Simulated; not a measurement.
# Which transitions make the dielectric constant of PbF₂?

Fluorocronite (PbF₂) in the cubic space group Fm3̄m; a = 5.927 Å. The program computed the response with PBE, from independent transitions between the bands, on a mesh of 10 × 10 × 10 k-points with the bands interpolated in between, with Gaussian lines of 0.17 eV full width.

All transitions between bands add to the electrons' share of the dielectric constant, ε∞, each weighted by the inverse of its energy.

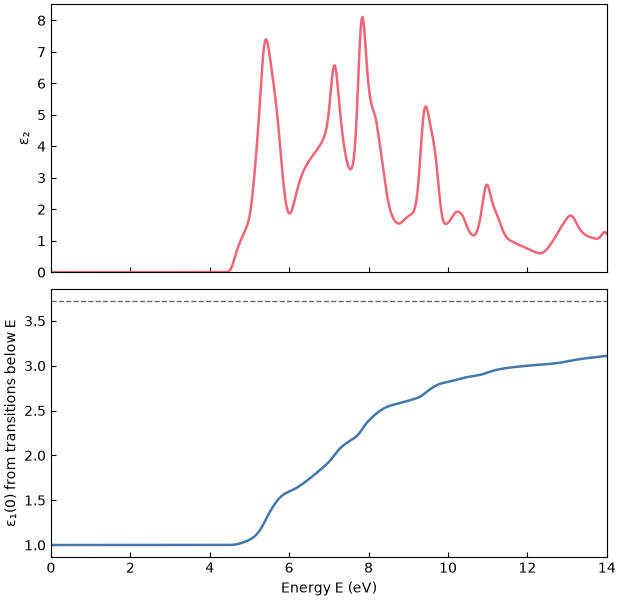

The lower curve adds up the transitions by ε₁(0) = 1 + (2/π) ∫ ε₂(E)/E dE, from zero to the energy on the axis. The dashed line marks where the run's own curve of ε₁ starts, 3.72. Half of what exceeds 1 is reached at 7.9 eV; transitions above 10 eV add 0.90. The integral ends at 3.11; the missing 0.61 belongs to transitions beyond the plot. Weighted with E instead of 1/E, the same integral counts electrons: up to 14 eV it comes to 5.0 electrons for each PbF₂.

Without local fields ε∞ as a rule comes out larger than with them. The attraction between electron and hole is left out; with a gap this wide it binds excitons that shape the first part of a measured spectrum. PBE as a rule gives too small a gap, and with it too large a dielectric constant. Spin–orbit coupling, sizeable for Pb, isn't included.

Run time: 11 s on 4 threads of Arm Neoverse N1, shared host (SCF, optical response and bands, PBE, PbF2, 3 atoms, k-mesh 7×7×7, cutoff 420 eV, dense mesh 10×10×10).
